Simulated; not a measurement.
# Run report: CHOSe (charge −1), single-point calculation

The run: single-point calculation of CHOSe, charge −1. Method and program: RKS B3LYP-D4/def2-TZVPPD.

The geometry comes from this level: PBE0-D4/def2-TZVPD.

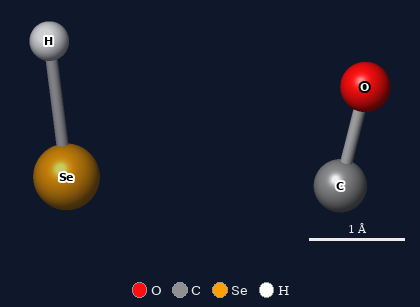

*The input geometry (ball-and-stick view, seen at a tilt).*

Bond lengths as drawn: C–O 1.14 Å and H–Se 1.47 Å.

The input:
```yaml
crystal:
  periodic: [false, false, false]
  atoms:
    - {symbol: O, position_ang: [-1.791035, -0.377397, 0.460630]}
    - {symbol: C, position_ang: [-1.516976, 0.281406, -0.424200]}
    - {symbol: Se, position_ang: [1.551177, 0.438065, -0.550156]}
    - {symbol: H, position_ang: [1.753684, -0.426013, 0.626169]}
basis:
  gaussian: {orbitals: "def2-TZVPPD.json"}
total_charge: -1
hamiltonian: {xc: {name: B3LYP}, dispersion: d4}
```

Machine: 2 threads of Arm Neoverse V2, 95 GiB of memory available, shared host.

Command:
```bash
dft run in.yaml --threads 2 --pin off --events-out ev --progress --plain --max-ram 4352MiB
```

Output:
```
Functional definition: B3LYP
  name "B3LYP"
  cite "Stephens, Devlin, Chabalowski & Frisch, J. Phys. Chem. 98, 11623 (1994) doi:10.1021/j100096a001"
  cite "Becke, Phys. Rev. A 38, 3098 (1988) doi:10.1103/PhysRevA.38.3098"
  cite "Lee, Yang & Parr, Phys. Rev. B 37, 785 (1988) doi:10.1103/PhysRevB.37.785"
  cite "Vosko, Wilk & Nusair, Can. J. Phys. 58, 1200 (1980) doi:10.1139/p80-159"
  parameter a0 = 0.2
  parameter ax = 0.72
  parameter ac = 0.81
  exchange = (1 - a0 - ax)*slater_x + ax*b88_x + a0*exact_x
  correlation = (1 - ac)*vwn_rpa_c + ac*lyp_c
861 factors; their error is unknown
mean field evaluation 1: about -68452.0587 eV, gradient 1.7e1 eV
mean field evaluation 2: about -68449.8682 eV, gradient 3.2e1 eV
mean field evaluation 4: about -68452.9499 eV, gradient 1.3e0 eV
mean field evaluation 8: about -68452.9532 eV, gradient 5.3e-2 eV
mean field evaluation 16: about -68453.1943 eV, gradient 1.8e-5 eV
mean field -68453.19426104 eV, -2515.6084898517 hartree, gradient 1.8e-5 eV, S^2 0.000000; 0 other end points of the search recorded, 0 dependent functions left out
reference -68453.19450241 eV, -2515.6084987219 hartree; 25, 25 occupied and 126, 126 virtual orbitals, 861 factors
Total energy: -68453.30191470 eV, -2515.6124460505 hartree
```

Key numbers:

```tsv
quantity	value
outcome	converged
total energy	−68453.3019 eV
mean-field energy	−68453.1945 eV
dispersion energy	−0.1074 eV
SCF solution under orbital rotations	stable
wall time	2.4 s (CPU time 4.5 s)
peak memory	0.27 GiB
```
